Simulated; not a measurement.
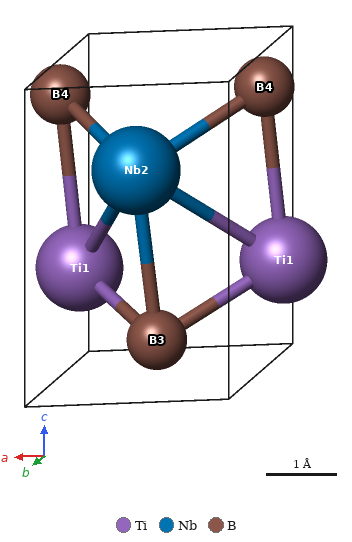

Fig. 1: The structure as given in the input (ball-and-stick view of the cell of the calculation, seen at an oblique angle; atoms are numbered from 1 in the order of the input).

**Single-point calculation, with input and output: TiNbB2**

The run: single-point calculation of TiNbB2 (Pm, 4 atoms in the cell). Method and program: DFT PBEsol, scalar-relativistic, plane waves, PAW, no spin polarisation.

The structure derives from a Materials Project entry. Figures and captions count atoms from 1; the log counts them from 0 in places.

Input:
```yaml
crystal:
  lattice:
    - [-3.1004604, 0.0, 0.0]
    - [0.0, -3.29677336, 0.0]
    - [0.0, 1.64838668, 4.33209582]
  atoms:
    - { symbol: Ti, position: [0.0, 0.14451185, 0.2890237] }
    - { symbol: Nb, position: [0.5, 0.85360459, 0.70720918] }
    - { symbol: B, position: [0.5, 0.5280786413, 0.11682266] }
    - { symbol: B, position: [0.0, 0.44347223, 0.88694446] }
basis:
  ecutwfc: 420
  fft_grid_basis: typed
kpoints:
  mp_grid: { grid: [12, 12, 12] }
hamiltonian:
  xc: pbesol
  pseudopotentials: { kind: paw }
scf:
  occupations: { method: gaussian, width: 0.05 }
output:
  forces: true
  stress: true
  eigenvalues: true
  bader: true
  write_density: true
  volumetric_format: npy
```

Hardware: 1 thread of Arm Neoverse N1, 98 GiB of memory available, shared host.

Command:
```bash
dft run input.yaml --threads 1 --pin off --max-ram 2560MiB --backend cpu --events-out ev --progress --plain --runs-dir out
```

Log:
```
Engine: dft, aarch64-unknown-linux-gnu
Pseudopotentials: kind: paw
Pseudopotential: Ti, paw, valence charge 12, recommended cutoff 420 eV (normal), Ti.paw
Pseudopotential: Nb, paw, valence charge 13, recommended cutoff 420 eV (normal), Nb.paw
Pseudopotential: B, paw, valence charge 3, recommended cutoff 420 eV (normal), B.paw
Functional definition: PBEsol
  exchange = pbesol_x
  correlation = pbesol_c
Crystal: 4 atoms, lattice volume = 44.281 Å³
Basis set: ecut = 420 eV, 861 PW (Γ), exchange–correlation on 48×48×64 points (8 copies of the dense FFT grid, shifted against one another)
Bands: 20, of which v1, the nominal top of the filled ones, is band 16 counted from 1 (15 counted from 0)
Symmetry: 2 space group operations
Space group: Pm (ITA 6), of the structure as read, at distance tolerance 3.5e-5 Å
k-points: 518 of 1728 (time reversal used)
Non-local potential: Ti, projectors of the file, l = 0: 3, l = 1: 2, l = 2: 3, l = 3: 1
Non-local potential: Nb, projectors of the file, l = 0: 3, l = 1: 2, l = 2: 2, l = 3: 1
Non-local potential: B, projectors of the file, l = 0: 2, l = 1: 2, l = 2: 1
PAW form: soft (Blöchl's): semilocal exchange-correlation on the pseudo side does not see the compensation charge
PAW frozen core: Ti, regenerated for the run's functional, and the local potential with it (the file was generated under x = pbe(κ = 0.804, μ = 0.2195149727645171), c = pbe(β = 0.06672455060314922))
PAW frozen core: Nb, regenerated for the run's functional, and the local potential with it (the file was generated under x = pbe(κ = 0.804, μ = 0.2195149727645171), c = pbe(β = 0.06672455060314922))
PAW frozen core: B, regenerated for the run's functional, and the local potential with it (the file was generated under x = pbe(κ = 0.804, μ = 0.2195149727645171), c = pbe(β = 0.06672455060314922))
PAW one-centre angular grid: Ti, 590 points (default); XC on 64 Gauss nodes
PAW one-centre angular grid: Nb, 590 points (default); XC on 64 Gauss nodes
PAW one-centre angular grid: B, 110 points (default); XC on 64 Gauss nodes
Initial density: superposition of atomic densities (neutral atoms: chi_scale 0, normalization atom), corrected by the library's trained network
Initial wavefunctions: pseudopotential atomic-orbital guess
Functional: x = pbesol(κ = 0.804, μ = 0.12345679012345678), c = pbesol(β = 0.046)
SCF iter   1: F=—  HF=-7278.125181 eV  |F-HF|=—  |Δ(HF+E_count)|=         —  Δρ=6.77e-3  dr2=2.57e-2  ethr=1.77e-3  ⟨swp⟩=5.4  Hψ=42864  notcnv=0
preconditioner: auto → Kerker (q_TF=auto, 2.571 Å⁻¹)  [metal: Δε(μ)=0.003 eV  Ē_g=6.054 eV  σ=0.050 eV  W_gap=0.04  n_scr=12 (ndim 8)  ℏωp=21.6 eV  f_vac=0.000  D(μ)=2.09/eV (n_scr^D=26)]
SCF iter   2: F=—  HF=-7278.120417 eV  |F-HF|=—  |Δ(HF+E_count)|=   4.76e-3  Δρ=3.71e-3  dr2=8.45e-3  ethr=8.28e-5  ⟨swp⟩=2.0  Hψ=16596  notcnv=0  defer=155
SCF iter   3: F=—  HF=-7278.118151 eV  |F-HF|=—  |Δ(HF+E_count)|=   2.27e-3  Δρ=4.75e-4  dr2=1.64e-4  ethr=2.73e-5  ⟨swp⟩=2.0  Hψ=14454  notcnv=0  defer=155
SCF iter   4: F=—  HF=-7278.118108 eV  |F-HF|=—  |Δ(HF+E_count)|=   4.21e-5  Δρ=1.29e-4  dr2=9.40e-6  ethr=5.30e-7  ⟨swp⟩=2.1  Hψ=13904  notcnv=0  defer=155
SCF iter   5: F=—  HF=-7278.118107 eV  |F-HF|=—  |Δ(HF+E_count)|=   1.17e-6  Δρ=2.51e-5  dr2=2.72e-7  ethr=3.03e-8  ⟨swp⟩=2.0  Hψ=13345  notcnv=0  defer=155
SCF iter   6: F=-7278.118107 eV  HF=-7278.118107 eV  |F-HF|=9.22e-9  |Δ(HF+E_count)|=   5.53e-8  Δρ=5.54e-6  dr2=1.32e-8  ethr=3.23e-10  ⟨swp⟩=5.6  Hψ=40599  notcnv=0
SCF 1 converged in 6 iterations: F = -7278.118107 eV  dr2 = 1.32e-8
  greatest PAW one-centre occupation: 0.999 electrons in one spin orbital (limit 2), on the Ti atom at site 0 (counted from 0), in its partial waves of l = 0
SCF converged after 6 iterations
Free energy (F): -7278.118107 eV
Harris-Foulkes:  -7278.118107 eV  (|F-HF|=9.22e-9)
Internal energy: -7278.115516 eV  (E = F + TS)
E sigma→0 (E₀):  -7278.116811 eV
Entropy (-TS):   -0.002592 eV (-0.648 meV/atom)
Fermi energy:    15.518829 eV
--- Per-component energies (eV) ---
  E_band       = -170.544318
  E_kinetic    = 765.712387
  E_local      = -1496.133628  (includes V_loc(G=0)·N_el)
  E_nonlocal   = 149.932713
  E_hartree    = 553.365065
  E_xc         = -337.729701
  E_vxc        = -413.642719  (∫ρ·V_xc dr)
  E_paw        = -4190.121134  (= ΣΔE_a)
  E_vpaw       = -283.145777  (= ΣTr[D̂ρ^β])
  E_aug_tail   = 0.000115  (compensation charges beyond the density's cutoff)
  E_ewald      = -2723.498848
  E_core_change = 0.357515  (= ΣΔE_core)
  E_smearing   = -0.002592  (= −TS)
  E_closure    = -0.000000  (closes the sum)
  Σ components = -7278.118107   (vs F -7278.118107, Δ=0.00e0)
--- Forces (eV/Å), atoms counted from 1 ---
  atom   1  Ti     0.00000000     0.50776453    -0.04350119
  atom   2  Nb     0.00000000     0.41360980     0.08825223
  atom   3  B     -0.00000000    -1.03076123    -0.01995233
  atom   4  B     -0.00000000     0.10938888    -0.02474242
  max |Σ_I F_I| component: 5.63e-5 eV/Å
--- Stress (GPa, compression-positive) ---
       -4.925325      -0.000000      -0.000000
       -0.000000      -6.204940      -1.009094
       -0.000000      -1.009095      -5.509628
  P = ⅓ Tr σ = -5.5466 GPa (-55.466 kbar)
--- Band table (eV; the first three rows and the last of 518) ---
  k-point 0: bands = ["-40.4940", "-38.7041", "-16.9503", "-16.8763", "-16.7440", "-14.8370", "-14.7810", "-14.5676", "4.4782", "9.6863", "12.8230", "13.0327", "13.3698", "13.5602", "15.5279", "16.4939", "17.0460", "17.5420", "18.2734", "18.3968"]
  k-point 1: bands = ["-40.4938", "-38.7044", "-16.9469", "-16.8768", "-16.7434", "-14.8420", "-14.7805", "-14.5684", "4.5213", "9.6396", "12.7655", "13.0399", "13.4641", "13.5403", "15.4558", "16.5519", "17.0707", "17.5006", "18.2007", "18.4485"]
  k-point 2: bands = ["-40.4932", "-38.7052", "-16.9378", "-16.8782", "-16.7418", "-14.8559", "-14.7792", "-14.5706", "4.6437", "9.5071", "12.7077", "13.0571", "13.4868", "13.5771", "15.3199", "16.7235", "17.1406", "17.4086", "18.0492", "18.5725"]
  k-point 517: bands = ["-40.4593", "-38.6439", "-16.9927", "-16.9565", "-16.8667", "-15.0088", "-15.0012", "-14.8056", "7.7285", "7.9897", "11.7756", "12.0643", "12.5480", "13.3533", "14.8581", "15.1399", "18.5683", "19.1340", "19.1344", "19.9158"]
--- Bader charges: 4 sites ---
  site symbol  charge [e]  shift [e]
     0     Ti      1.2509     0.0025
     1     Nb      0.8536     0.0009
     2      B     -1.0646     0.0011
     3      B     -1.0400     0.0005
  estimated error of the sums over rays = 9.7e-4 e
```

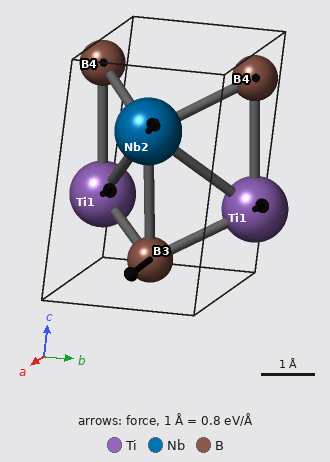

Fig. 2: Forces on the atoms as black arrows (ball-and-stick view of the cell of the calculation, set on other vectors, seen slightly off an axis; atoms are numbered from 1 in the order of the input). The largest act on B3 (1.03 eV/Å); Ti1 (0.51 eV/Å); Nb2 (0.42 eV/Å). The geometry is not a stationary point of this energy.

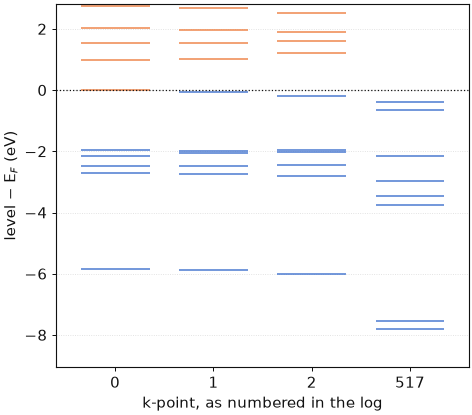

Fig. 3: Kohn–Sham levels near the Fermi level (dotted) at the few k-points that the log prints; levels within 0.02 eV of each other stand side by side. The system is metallic on the full mesh.

Summary:

| quantity | value |
| --- | --- |
| outcome | converged |
| space group (tolerance 0.01 Å) | Pm (6) |
| electrons treated | 31 |
| free energy | −7278.1181 eV |
| Fermi energy | 15.519 eV |
| gap on the k-point mesh | none (metallic) |
| pressure | −5.55 GPa |
| largest force (length of the vector) | 1.031 eV/Å |
| wall time | 2.2 min |
| peak memory | 0.69 GiB |

The cell is under a tension of 5.5 GPa at this level, so it is not at its equilibrium volume.
